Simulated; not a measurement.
System: HfMoN$_{3}$, space group R3m, 5 atoms in the cell.

```cif
data_structure
_symmetry_space_group_name_H-M 'R3m:H'
_symmetry_Int_Tables_number 160
_cell_length_a 5.4431
_cell_length_b 5.4431
_cell_length_c 7.4933
_cell_angle_alpha 90.000
_cell_angle_beta 90.000
_cell_angle_gamma 120.000
_cell_volume 192.26
loop_
_atom_site_label
_atom_site_type_symbol
_atom_site_symmetry_multiplicity
_atom_site_Wyckoff_symbol
_atom_site_fract_x
_atom_site_fract_y
_atom_site_fract_z
_atom_site_occupancy
Hf1 Hf 3 a 0.33333 0.66667 0.74183 1
Mo1 Mo 3 a 0.33333 0.66667 0.12153 1
N1 N 9 b 0.67509 0.83755 0.26923 1
```

Level of theory: DFT PBE, scalar-relativistic, plane waves, PAW, no spin polarisation, 12×12×12 k mesh.

Predict the main features of the band structure and density of states. The path is Γ–T–H2|H0–L–Γ–S0|S2–F–Γ.

A metal: 3 bands cross the Fermi level along this path. Bands cross the Fermi level on Γ–T, H0–L, L–Γ, Γ–S0 and F–Γ, and not on T–H2 and S2–F. At Γ the nearest levels lie 0.14 eV below and 1.79 eV above the Fermi level. The density of states at the Fermi level is about 1.5 per eV and cell (mean within 0.25 eV), or 0.3 per atom.

The structure is an invented one, so it need not be a known or stable phase. The electron count is odd and the run has no spin polarisation, so a magnetic state may lie lower. Spin-orbit coupling is left out, which matters for Hf.

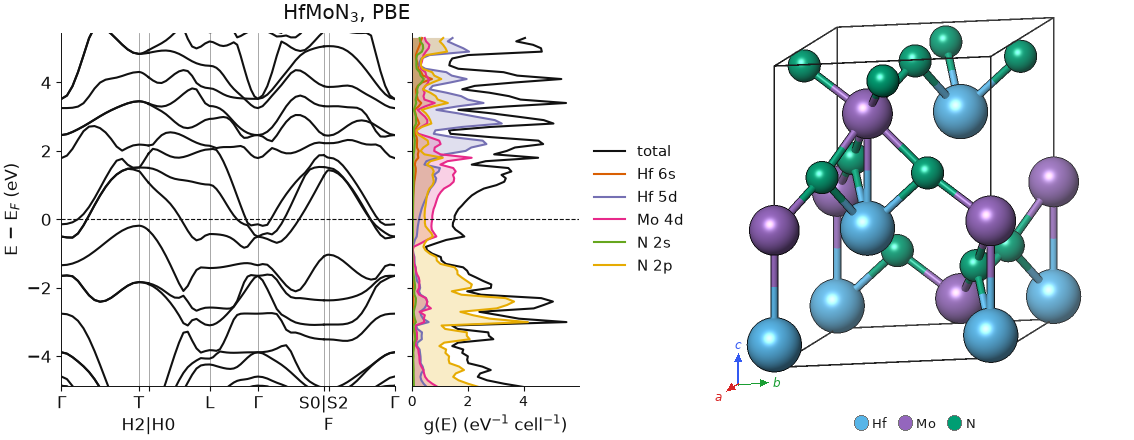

Band structure and density of states, beside the structure. Energies are counted from the Fermi level. The partial curves are projected on Löwdin-orthogonalised atomic shells.

The PBE single point behind this (5 atoms in its input) took 5.4 min of wall time on one thread of Intel Xeon at 2.5 GHz (Skylake/Cascade Lake), with a peak memory of 0.82 GiB. Command: `dft run input.yaml --threads 1 --pin off --max-ram 2560MiB --backend cpu --events-out ev --progress --plain --runs-dir out`. The host was shared, so the time is rough. The program was a development build.
